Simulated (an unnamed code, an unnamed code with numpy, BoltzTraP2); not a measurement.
# Band extrema and thermoelectric coefficients of ZnS (Wurtzite-2H), part 2 of 3

How do electrons and holes move in ZnS (Wurtzite-2H)? Find the band edges, their curvature and the transport coefficients against doping.

unnamed code; DFT LDA, scalar-relativistic, plane waves, PAW.

So far, gap on the ground-state mesh (eV): step 2 (a first look on a coarse mesh) 1.99; step 3 (relaxing cell and atoms, k-mesh 9×9×6, smearing width 0.02 eV) 2.19. The relaxed cell has a = 3.738, c = 6.143 Å (conventional setting).

The database entry behind the starting cell differs from later determinations by our own check (about 0.4 % short), so it need not match the best structure at ambient conditions.

**5. Bands over the whole zone**

A mesh of 18×18×10 points at fixed density shows where the extrema lie and feeds the interpolation.

Contents of input.yaml:

```yaml
crystal:
  lattice:
    - [3.7382399575, 0.0, 0.0]
    - [-1.8691199787, 3.2374107686, 0.0]
    - [0.0, 0.0, 6.1429774421]
  atoms:
    - { symbol: Zn, position: [0.3333333333, 0.6666666667, 0.0055909363] }
    - { symbol: Zn, position: [0.6666666667, 0.3333333333, 0.5055909363] }
    - { symbol: S, position: [0.3333333333, 0.6666666667, 0.3794090637] }
    - { symbol: S, position: [0.6666666667, 0.3333333333, 0.8794090637] }
kpoints:
  mp_grid: { grid: [9, 9, 6] }
  band_path:
    path:
      - [[0.0, 0.0, 0.0], [0.5, 0.0, 0.0], [0.33333333, 0.33333333, 0.0], [0.0, 0.0, 0.0], [0.0, 0.0, 0.5], [0.5, 0.0, 0.5], [0.33333333, 0.33333333, 0.5], [0.0, 0.0, 0.5]]
      - [[0.5, 0.0, 0.5], [0.5, 0.0, 0.0]]
      - [[0.33333333, 0.33333333, 0.5], [0.33333333, 0.33333333, 0.0]]
    npoints: 8
hamiltonian:
  xc: lda
scf:
  occupations: { method: gaussian, width: 0.01 }
  n_extra_bands: 10
output:
  eigenvalues: true
  boltztrap: { nscf_kmesh: [18, 18, 10] }
checkpoint:
  read: start.run
  write: ck
  compress: false
  write_wavefunctions: false
  write_every: 100000
```

Run with:

```console
dft run input.yaml --threads 2 --pin off --max-ram 5120MiB --backend cpu --events-out ev --progress --plain --runs-dir out
```

Numbers of over 12 decimals in the logs are rounded to 6 here.

Log:

```text
[...]
Crystal: 4 atoms, lattice volume = 74.344 Å³
Basis set: ecut = 420 eV, 1449 PW (Γ)
Bands: 28, of which v1, the nominal top of the filled ones, is band 18 counted from 1 (17 counted from 0)
Symmetry: 12 space group operations
[...]
k-points: 48 of 486 (time reversal used)
[...]
Stability of the state it starts from, as read at its close in the unpolarized treatment: not read negative (Ritz values of 1 − χ₀K, real part plus size of imaginary part, from 0.99 to 1.2, by its mixing steps under the symmetry group of the SCF that read it)
[...]
SCF iter   1: F=—  HF=-8234.865884 eV  |F-HF|=—  |Δ(HF+E_count)|=         —  Δρ=8.49e-7  dr2=2.36e-10  ethr=3.82e-7  ⟨swp⟩=3.0  Hψ=10286  notcnv=0
eigensolver tolerance schedule: the retry pair's looser diagonalisation over-reported the residual by 584500.99 of it (diagonalisation noise at an unbounded share of the residual, at the tolerance the schedule requests for it); recorded, not acted on — ethr = c·dr2/N_el stays at c = 1.0e-1
[...]
SCF iter   2: F=—  HF=-8234.865886 eV  |F-HF|=—  |Δ(HF+E_count)|=   1.49e-6  Δρ=6.89e-7  dr2=1.68e-10  ethr=1.00e-12  ⟨swp⟩=5.0  Hψ=4434  notcnv=0
SCF iter   3: F=-8234.865886 eV  HF=-8234.865886 eV  |F-HF|=3.46e-11  |Δ(HF+E_count)|=  7.09e-11  Δρ=3.39e-7  dr2=4.45e-11  ethr=1.00e-12  ⟨swp⟩=1.2  Hψ=3344  notcnv=0
SCF 1 converged in 3 iterations: F = -8234.865886 eV  dr2 = 4.45e-11
[...]
NSCF: frozen V_eff on 75 k-points
[...]
SCF converged after 3 iterations
Free energy (F): -8234.865886 eV
[...]
Internal energy: -8234.865886 eV  (E = F + TS)
E sigma→0 (E₀):  -8234.865886 eV
Fermi energy:    7.427379 eV
[...]
--- Band table (eV; the first three rows and the last of 48) ---
  k-point 0: bands = [... 14 lower, 5.3425, 6.2282, 6.3315, 6.3315, 8.5232, 9.3251, 12.4227, 12.4227, ... 6 higher]
  k-point 1: bands = [... 14 lower, 5.4029, 5.6034, 6.2582, 6.2582, 9.0577, 9.3964, 12.4645, 12.4645, ... 6 higher]
  k-point 2: bands = [... 14 lower, 5.5715, 5.5715, 6.0640, 6.0640, 9.5954, 9.7492, 12.4018, 12.6148, ... 6 higher]
  k-point 47: bands = [... 14 lower, 2.9480, 2.9480, 4.8225, 4.8225, 10.6909, 10.6909, 12.4158, 12.4158, ... 6 higher]
```

Elapsed: 14 s, on 2 threads of Intel Xeon at 2.60GHz (Ice Lake), shared host; peak memory 0.51 GiB; 27 s of CPU time.

Electronic bands along the path, in eV, zero at the Fermi level of the run; v1 is the highest filled band, c1 the lowest empty one:

```tsv
point	v4	v3	v2	v1	c1	c2	c3	c4
Γ	-2.08	-1.20	-1.10	-1.10	1.10	1.90	5.00	5.00
M	-4.71	-3.57	-3.01	-2.08	2.31	3.09	3.77	5.60
K	-5.36	-3.68	-3.68	-3.42	2.76	4.90	4.90	6.61
Γ	-2.08	-1.20	-1.10	-1.10	1.10	1.90	5.00	5.00
A	-1.62	-1.62	-1.62	-1.62	2.40	2.40	5.47	5.47
L	-2.91	-2.91	-2.88	-2.88	2.23	2.23	3.91	3.91
H	-4.48	-4.48	-2.60	-2.60	3.26	3.26	4.99	4.99
A	-1.62	-1.62	-1.62	-1.62	2.40	2.40	5.47	5.47
jump to L	-2.91	-2.91	-2.88	-2.88	2.23	2.23	3.91	3.91
M	-4.71	-3.57	-3.01	-2.08	2.31	3.09	3.77	5.60
jump to H	-4.48	-4.48	-2.60	-2.60	3.26	3.26	4.99	4.99
K	-5.36	-3.68	-3.68	-3.42	2.76	4.90	4.90	6.61
```

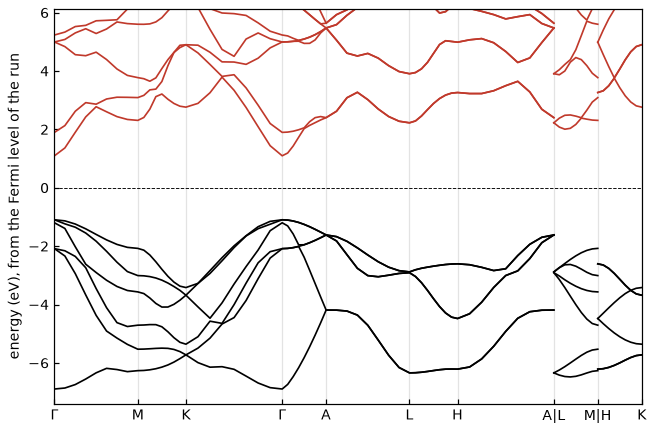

Electronic bands along the path; lines of filled and empty bands in two colours.

The path shows a direct gap of 2.19 eV (valence top at Γ, conduction bottom at Γ).

**6. Search between mesh points**

An extremum need not lie on a mesh point. Small steps around each candidate give slope and curvature, and a Newton step moves towards the true extremum.

input.yaml, the sections that differ from step 5:

```yaml
kpoints:
  mp_grid: { grid: [9, 9, 6] }
output:
  eigenvalues: true
  eigenstates:
    kpoints:
      - [0.0, -0.5, 0.4]
      - [0.030426939, -0.515213469, 0.4]
      - [0.0, -0.473649498, 0.4]
      - [0.0, -0.5, 0.45]
      - [0.021515095, -0.492124929, 0.4]
      - [0.021515095, -0.529390166, 0.4]
      - [0.021515095, -0.510757547, 0.435355339]
      - [0.021515095, -0.510757547, 0.364644661]
      - [0.0, -0.481367381, 0.435355339]
      - [0.0, -0.481367381, 0.364644661]
      - [-0.030426939, -0.484786531, 0.4]
      - [0.0, -0.526350502, 0.4]
      - [0.0, -0.5, 0.35]
      - [-0.021515095, -0.507875071, 0.4]
      - [-0.021515095, -0.470609834, 0.4]
      - [-0.021515095, -0.489242453, 0.364644661]
      - [-0.021515095, -0.489242453, 0.435355339]
      - [0.0, -0.518632619, 0.364644661]
      - [0.0, -0.518632619, 0.435355339]
# crystal, hamiltonian, scf, checkpoint: as in step 5
```

Log:

```text
[...]
Crystal: 4 atoms, lattice volume = 74.344 Å³
Basis set: ecut = 420 eV, 1449 PW (Γ)
Bands: 28, of which v1, the nominal top of the filled ones, is band 18 counted from 1 (17 counted from 0)
Symmetry: 12 space group operations
[...]
k-points: 48 of 486 (time reversal used)
[...]
SCF iter   3: F=-8234.865886 eV  HF=-8234.865886 eV  |F-HF|=3.46e-11  |Δ(HF+E_count)|=  7.09e-11  Δρ=3.39e-7  dr2=4.45e-11  ethr=1.00e-12  ⟨swp⟩=1.2  Hψ=3344  notcnv=0
SCF 1 converged in 3 iterations: F = -8234.865886 eV  dr2 = 4.45e-11
[...]
SCF converged after 3 iterations
Free energy (F): -8234.865886 eV
[...]
Internal energy: -8234.865886 eV  (E = F + TS)
E sigma→0 (E₀):  -8234.865886 eV
Fermi energy:    7.427379 eV
[...]
--- Band table (eV; the first three rows and the last of 48) ---
  k-point 0: bands = [... 14 lower, 5.3425, 6.2282, 6.3315, 6.3315, 8.5232, 9.3251, 12.4227, 12.4227, ... 6 higher]
  k-point 1: bands = [... 14 lower, 5.4029, 5.6034, 6.2582, 6.2582, 9.0577, 9.3964, 12.4645, 12.4645, ... 6 higher]
  k-point 2: bands = [... 14 lower, 5.5715, 5.5715, 6.0640, 6.0640, 9.5954, 9.7492, 12.4018, 12.6148, ... 6 higher]
  k-point 47: bands = [... 14 lower, 2.9480, 2.9480, 4.8225, 4.8225, 10.6909, 10.6909, 12.4158, 12.4158, ... 6 higher]
```

Wall time 3.8 s (2 threads); peak memory 0.41 GiB.

**7. Locating the extrema**

input.yaml, the sections that differ from step 6:

```yaml
output:
  eigenvalues: true
  eigenstates:
    kpoints:
      - [0.0, -0.5, 0.35945162]
      - [0.010142313, -0.505071156, 0.35945162]
      - [0.0, -0.491216499, 0.35945162]
      - [0.0, -0.5, 0.376118286]
      - [0.007171698, -0.497374976, 0.35945162]
      - [0.007171698, -0.509796722, 0.35945162]
      - [0.007171698, -0.503585849, 0.371236733]
      - [0.007171698, -0.503585849, 0.347666507]
      - [0.0, -0.493789127, 0.371236733]
      - [0.0, -0.493789127, 0.347666507]
      - [-0.010142313, -0.494928844, 0.35945162]
      - [0.0, -0.508783501, 0.35945162]
      - [0.0, -0.5, 0.342784953]
      - [-0.007171698, -0.502625024, 0.35945162]
      - [-0.007171698, -0.490203278, 0.35945162]
      - [-0.007171698, -0.496414151, 0.347666507]
      - [-0.007171698, -0.496414151, 0.371236733]
      - [0.0, -0.506210873, 0.347666507]
      - [0.0, -0.506210873, 0.371236733]
# crystal, kpoints, hamiltonian, scf, checkpoint: as in step 6
```

Log:

```text
[...]
Crystal: 4 atoms, lattice volume = 74.344 Å³
Basis set: ecut = 420 eV, 1449 PW (Γ)
Bands: 28, of which v1, the nominal top of the filled ones, is band 18 counted from 1 (17 counted from 0)
Symmetry: 12 space group operations
[...]
k-points: 48 of 486 (time reversal used)
[...]
--- Band table (eV; the first three rows and the last of 48) ---
  k-point 0: bands = [... 14 lower, 5.3425, 6.2282, 6.3315, 6.3315, 8.5232, 9.3251, 12.4227, 12.4227, ... 6 higher]
  k-point 1: bands = [... 14 lower, 5.4029, 5.6034, 6.2582, 6.2582, 9.0577, 9.3964, 12.4645, 12.4645, ... 6 higher]
  k-point 2: bands = [... 14 lower, 5.5715, 5.5715, 6.0640, 6.0640, 9.5954, 9.7492, 12.4018, 12.6148, ... 6 higher]
  k-point 47: bands = [... 14 lower, 2.9480, 2.9480, 4.8225, 4.8225, 10.6909, 10.6909, 12.4158, 12.4158, ... 6 higher]
[key lines of the parts left out:]
SCF converged after 3 iterations
Free energy (F): -8234.865886 eV
Fermi energy:    7.427379 eV
```

The job ended after 3.8 s (2 threads; peak memory 0.4 GiB).

**8. Effective masses**

The curvature is taken from levels at small steps around each extremum, in 13 directions and at two step lengths.

input.yaml, the sections that differ from step 7:

```yaml
output:
  eigenvalues: true
  eigenstates:
    kpoints:
      - [0.0, 0.0, 0.0]
      - [0.004759675, -0.002379837, 0.0]
      - [0.0, 0.004121999, 0.0]
      - [0.0, 0.0, 0.007821482]
      - [0.003365598, 0.001231895, 0.0]
      - [0.003365598, -0.004597493, 0.0]
      - [0.003365598, -0.001682799, 0.005530623]
      - [0.003365598, -0.001682799, -0.005530623]
      [... 151 more points cut here ...]
# crystal, kpoints, hamiltonian, scf, checkpoint: as in step 7
```

Log:

```text
[...]
Crystal: 4 atoms, lattice volume = 74.344 Å³
Basis set: ecut = 420 eV, 1449 PW (Γ)
Bands: 28, of which v1, the nominal top of the filled ones, is band 18 counted from 1 (17 counted from 0)
Symmetry: 12 space group operations
[...]
k-points: 48 of 486 (time reversal used)
[...]
SCF iter   3: F=-8234.865886 eV  HF=-8234.865886 eV  |F-HF|=3.46e-11  |Δ(HF+E_count)|=  7.09e-11  Δρ=3.39e-7  dr2=4.45e-11  ethr=1.00e-12  ⟨swp⟩=1.2  Hψ=3344  notcnv=0
SCF 1 converged in 3 iterations: F = -8234.865886 eV  dr2 = 4.45e-11
[...]
SCF converged after 3 iterations
Free energy (F): -8234.865886 eV
[...]
Internal energy: -8234.865886 eV  (E = F + TS)
E sigma→0 (E₀):  -8234.865886 eV
Fermi energy:    7.427379 eV
[...]
--- Band table (eV; the first three rows and the last of 48) ---
  k-point 0: bands = [... 14 lower, 5.3425, 6.2282, 6.3315, 6.3315, 8.5232, 9.3251, 12.4227, 12.4227, ... 6 higher]
  k-point 1: bands = [... 14 lower, 5.4029, 5.6034, 6.2582, 6.2582, 9.0577, 9.3964, 12.4645, 12.4645, ... 6 higher]
  k-point 2: bands = [... 14 lower, 5.5715, 5.5715, 6.0640, 6.0640, 9.5954, 9.7492, 12.4018, 12.6148, ... 6 higher]
  k-point 47: bands = [... 14 lower, 2.9480, 2.9480, 4.8225, 4.8225, 10.6909, 10.6909, 12.4158, 12.4158, ... 6 higher]
```

Elapsed: 10 s, on 2 threads; peak memory 0.47 GiB.

Numbers from this step:

```yaml
gap: 2.192 eV
least_direct_gap_at_the_extrema: 2.192 eV
```

Principal masses from central differences at 0.008 and 0.03 1/Å; none where several bands meet, where no mass tensor could be fitted or where the gap at the point is too small for a parabola. Band extrema:

```tsv
band	point	k1	k2	k3	valleys in the zone	degeneracy	E - E_VBM (eV)	direct gap there (eV)	m1 (m_e)	m2 (m_e)	m3 (m_e)	DOS mass of one valley (m_e)	conductivity mass (m_e)	non-parabolicity (1/eV)
conduction	Γ	0	0	0	1	1	2.192	2.192	0.155	0.18	0.18	0.171	0.171	-
conduction	(0,-0.5,0.36)	0	-0.5	0.3614	6	1	3.1	4.568	0.291	0.301	1.97	0.556	0.413	-
valence	Γ	0	0	0	1	2	0	2.192	-	-	-	-	-	-
```

Cartesian directions of the cell. Directional masses, by row:

```tsv
band	point	branch from the edge	offset from the edge (eV)	m along 100 (m_e)	m along 010 (m_e)	m along 001 (m_e)	m along 110 (m_e)	m along 101 (m_e)	m along 011 (m_e)	m along 111 (m_e)
conduction	Γ	1	0	0.18	0.18	0.155	0.18	0.166	0.166	0.171
conduction	(0,-0.5,0.36)	1	0	0.301	1.99	0.292	0.523	0.296	0.506	0.413
valence	Γ	1	0	1.5	1.5	1.47	1.5	1.48	1.48	1.48
valence	Γ	2	0	0.169	0.169	1.47	0.169	0.305	0.305	0.241
valence	Γ	3	0.1033	1.3	1.3	0.14	1.3	0.252	0.252	0.345
```

The refined gap is 2.192 eV, within a few meV of the value on the ground-state mesh.

**9. Transport from the interpolated bands**

Boltzmann transport with one relaxation time: doping only moves the chemical potential, and τ drops out of the Seebeck and Hall coefficients.

This step: DFT LDA, scalar-relativistic, plane waves, PAW (unnamed code with numpy post-processing).

Numbers from this step:

```yaml
hole_density_of_states_mass_at_300_k: 1.63 m_e, all valleys
electron_density_of_states_mass_at_300_k: 0.177 m_e, all valleys; rough where light
gap_used: 2.192 eV
```

Rigid bands, constant relaxation time; rows that the mesh does not resolve are left out; y agrees with x. Transport, by row, the first 40 of 46 rows:

```tsv
T (K)	doping (cm^-3, + holes)	mu - E_VBM (eV)	S x (uV/K)	S z (uV/K)	sigma/tau x (1/(Ω m s))	sigma/tau z (1/(Ω m s))	kappa_e/tau x (W/(m K s))	kappa_e/tau z (W/(m K s))	S² sigma/tau x (W/(m K² s))	S² sigma/tau z (W/(m K² s))	R_H, B along z (cm³/C)	Lorenz number (1e-8 V²/K²)	conductivity mass (m_e)	minority/majority carriers	mean S with tau ~ 1/DOS (uV/K)
300	-1.00e21	3.167	-38.1	-45	6.62e19	8.77e19	4.99e14	6.30e14	9.59e10	1.78e11	-0.00617	2.47	0.384	3.30e-55	7.1
300	-3.00e20	2.871	-15.7	-15.1	2.47e19	2.97e19	1.81e14	2.17e14	6.06e9	6.78e9	-0.0208	2.44	0.321	1.00e-49	0
300	-1.00e20	2.57	-27.2	-26.9	1.08e19	1.30e19	7.79e13	9.29e13	7.99e9	9.43e9	-0.0626	2.4	0.245	3.60e-44	-9.8
300	-3.00e19	2.374	-55.9	-57.2	3.87e18	4.56e18	2.66e13	3.13e13	1.21e10	1.50e10	-0.208	2.29	0.206	2.30e-40	-30.4
300	-3.00e18	2.218	-187.1	-186.7	4.31e17	5.05e17	2.52e12	2.97e12	1.51e10	1.76e10	-2.08	1.95	0.186	9.70e-37	-144.1
300	-1.00e18	2.18	-273.8	-273.2	1.45e17	1.70e17	8.19e11	9.63e11	1.09e10	1.27e10	-6.26	1.88	0.184	1.20e-35	-226
300	-1.00e17	2.117	-468.2	-467.8	1.46e16	1.71e16	8.08e10	9.47e10	3.19e9	3.74e9	-62.6	1.85	0.183	1.50e-33	-418.6
300	1.00e17	0.1618	751.4	762.1	3.06e15	1.88e15	1.67e10	1.23e10	1.73e9	1.09e9	107	1.9	1.06	1.50e-33	704.2
300	1.00e18	0.1021	553.1	563.9	3.06e16	1.88e16	1.68e11	1.23e11	9.37e9	5.99e9	10.7	1.91	1.06	1.50e-35	506
300	3.00e18	0.0734	458.7	469.7	9.19e16	5.65e16	5.04e11	3.69e11	1.93e10	1.25e10	3.56	1.91	1.06	1.60e-36	411.7
300	1.00e19	0.041	355.9	367.5	3.06e17	1.88e17	1.69e12	1.24e12	3.88e10	2.54e10	1.06	1.92	1.06	1.40e-37	309.5
300	3.00e19	0.0092	263.9	277.2	9.15e17	5.65e17	5.16e12	3.77e12	6.37e10	4.34e10	0.345	1.96	1.06	1.30e-38	218.9
300	1.00e20	-0.0335	169.9	187.1	3.00e18	1.90e18	1.80e13	1.32e13	8.66e10	6.66e10	0.0967	2.08	1.07	7.70e-40	128.4
300	3.00e20	-0.0915	102.3	122.3	8.52e18	6.03e18	5.71e13	4.31e13	8.92e10	9.02e10	0.0282	2.27	1.1	2.70e-41	66.1
300	1.00e21	-0.2006	59.1	67.6	2.66e19	2.35e19	1.88e14	1.64e14	9.28e10	1.07e11	0.00799	2.35	1.1	1.20e-43	37.9
600	-1.00e21	3.148	-71.4	-74	6.56e19	8.40e19	1.09e15	1.24e15	3.35e11	4.59e11	-0.00614	2.65	0.393	5.60e-28	38.1
600	-3.00e20	2.861	-36.6	-35.7	2.46e19	2.95e19	3.90e14	4.71e14	3.28e10	3.77e10	-0.021	2.65	0.323	4.80e-25	3.8
600	-1.00e20	2.561	-54.4	-55.3	1.06e19	1.27e19	1.47e14	1.76e14	3.14e10	3.89e10	-0.0629	2.3	0.249	4.80e-22	-21.2
600	-3.00e19	2.361	-106	-107.1	3.74e18	4.42e18	4.70e13	5.58e13	4.20e10	5.07e10	-0.209	2.1	0.213	7.70e-20	-65.7
600	-1.00e19	2.252	-177.4	-178.3	1.33e18	1.56e18	1.54e13	1.83e13	4.18e10	4.96e10	-0.627	1.94	0.201	1.90e-18	-133.2
600	-3.00e18	2.169	-271.4	-272	4.08e17	4.79e17	4.53e12	5.37e12	3.00e10	3.54e10	-2.09	1.86	0.196	3.10e-17	-223.2
600	-1.00e18	2.106	-363.1	-363.5	1.37e17	1.61e17	1.50e12	1.78e12	1.80e10	2.13e10	-6.27	1.83	0.194	3.20e-16	-313.3
600	-1.00e17	1.984	-560.1	-560.5	1.37e16	1.61e16	1.49e11	1.77e11	4.31e9	5.07e9	-62.7	1.82	0.194	3.40e-14	-509.6
600	1.00e17	0.3801	850.3	875	2.87e15	2.06e15	3.39e10	2.75e10	2.07e9	1.58e9	91.6	2.04	1.08	3.40e-14	796.4
600	1.00e18	0.2609	651.9	676.7	2.87e16	2.06e16	3.39e11	2.75e11	1.22e10	9.43e9	9.16	2.04	1.08	3.40e-16	598
600	3.00e18	0.2039	557.4	582.2	8.60e16	6.18e16	1.02e12	8.26e11	2.67e10	2.10e10	3.05	2.04	1.08	3.70e-17	503.5
600	1.00e19	0.1409	454.1	478.9	2.86e17	2.06e17	3.40e12	2.76e12	5.91e10	4.73e10	0.912	2.04	1.09	3.30e-18	400.4
600	3.00e19	0.0819	360.8	385.6	8.57e17	6.21e17	1.02e13	8.30e12	1.12e11	9.24e10	0.302	2.05	1.09	3.50e-19	307.6
600	1.00e20	0.012	261.9	286.3	2.83e18	2.10e18	3.45e13	2.80e13	1.94e11	1.72e11	0.0882	2.08	1.09	2.70e-20	210.1
600	3.00e20	-0.0651	180	202.1	8.28e18	6.54e18	1.05e14	8.63e13	2.68e11	2.67e11	0.028	2.14	1.1	2.10e-21	132.4
600	1.00e21	-0.1881	108.2	120.8	2.66e19	2.39e19	3.50e14	3.12e14	3.11e11	3.49e11	0.00808	2.19	1.1	5.70e-23	73.6
900	-3.00e20	2.835	-66.7	-66.5	2.43e19	2.92e19	6.70e14	8.00e14	1.08e11	1.29e11	-0.0211	3.05	0.326	1.30e-16	5
900	-1.00e20	2.546	-82.7	-83.6	1.03e19	1.24e19	2.15e14	2.57e14	7.06e10	8.65e10	-0.0634	2.32	0.256	1.70e-14	-34.9
900	-3.00e19	2.336	-147	-148.4	3.57e18	4.24e18	6.49e13	7.74e13	7.72e10	9.33e10	-0.211	2.02	0.223	8.40e-13	-97
900	-1.00e19	2.209	-226.9	-228.1	1.26e18	1.48e18	2.14e13	2.55e13	6.46e10	7.71e10	-0.632	1.9	0.212	1.30e-11	-174.9
900	-3.00e18	2.1	-324.8	-326	3.84e17	4.53e17	6.35e12	7.57e12	4.05e10	4.81e10	-2.11	1.84	0.208	1.80e-10	-271.4
900	-1.00e18	2.01	-417.7	-418.9	1.29e17	1.52e17	2.11e12	2.52e12	2.25e10	2.66e10	-6.32	1.83	0.207	1.70e-9	-363.8
900	-1.00e17	1.829	-615.4	-616.5	1.29e16	1.52e16	2.11e11	2.51e11	4.89e9	5.78e9	-63.2	1.82	0.206	1.70e-7	-561.2
900	1.00e17	0.6217	912	934.9	2.76e15	2.22e15	4.91e10	4.13e10	2.29e9	1.94e9	86.1	2	1.09	1.70e-7	855.6
900	1.00e18	0.4431	713.6	736.5	2.76e16	2.22e16	4.90e11	4.13e11	1.40e10	1.20e10	8.61	2	1.09	1.70e-9	657.3
```

Mean of the diagonal. The Seebeck coefficient by p-type doping:

```tsv
p-type doping (cm^-3)	300 K (μV/K)	600 K (μV/K)	900 K (μV/K)
1.0e17	755	858	920
1.0e18	557	660	721
3.0e18	462	566	627
1.0e19	360	462	523
3.0e19	268	369	429
1.0e20	176	270	328
3.0e20	109	187	239
1.0e21	61.9	112	152
```

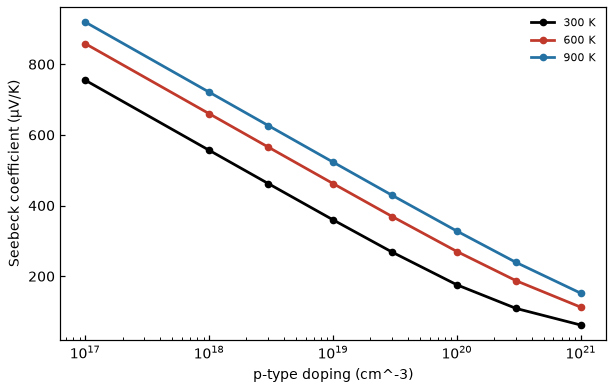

Seebeck coefficient against p-type doping.

Table of density of states by energy, zero at the valence-band maximum; read off at these points:

```tsv
energy (eV)	density of states (states/eV/cell)
-1.5	4.25
-1.0	2.69
-0.5	1.17
0.0	0.037
0.5	0
1.0	0
1.5	0
2.0	0
2.5	0.034
3.0	0.096
3.5	1.70
```

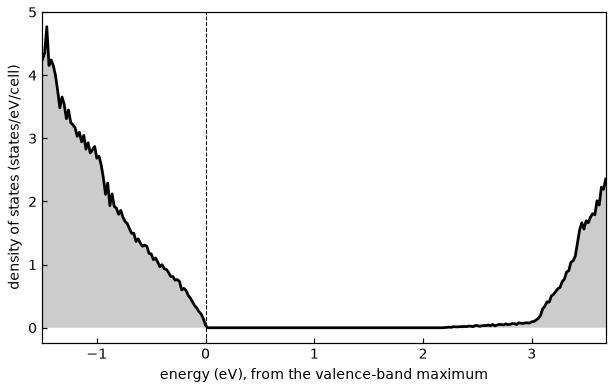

Density of states against energy.

Settings: bands on 18×18×10 points, 1431 star functions (5 a point), sums on 108×108×55; no shift of the gap.

The thermal density-of-states mass of electrons, 0.18 mₑ, agrees with 0.17 mₑ from the curvature and the valley count.

(Part 2 of 3 ends here.)

[Launcher and loader lines and one remark on files are left out of these logs.]

[Logs are printed without paths, hosts, clocks, repeated set-up lines and the standing remarks that a program may print on its own settings, such as how far it seeks lower states.]

[Hosts, paths, dates, database ids (printed as entryN), source tags and the programs' standing remarks are cut or masked in the printed files.]
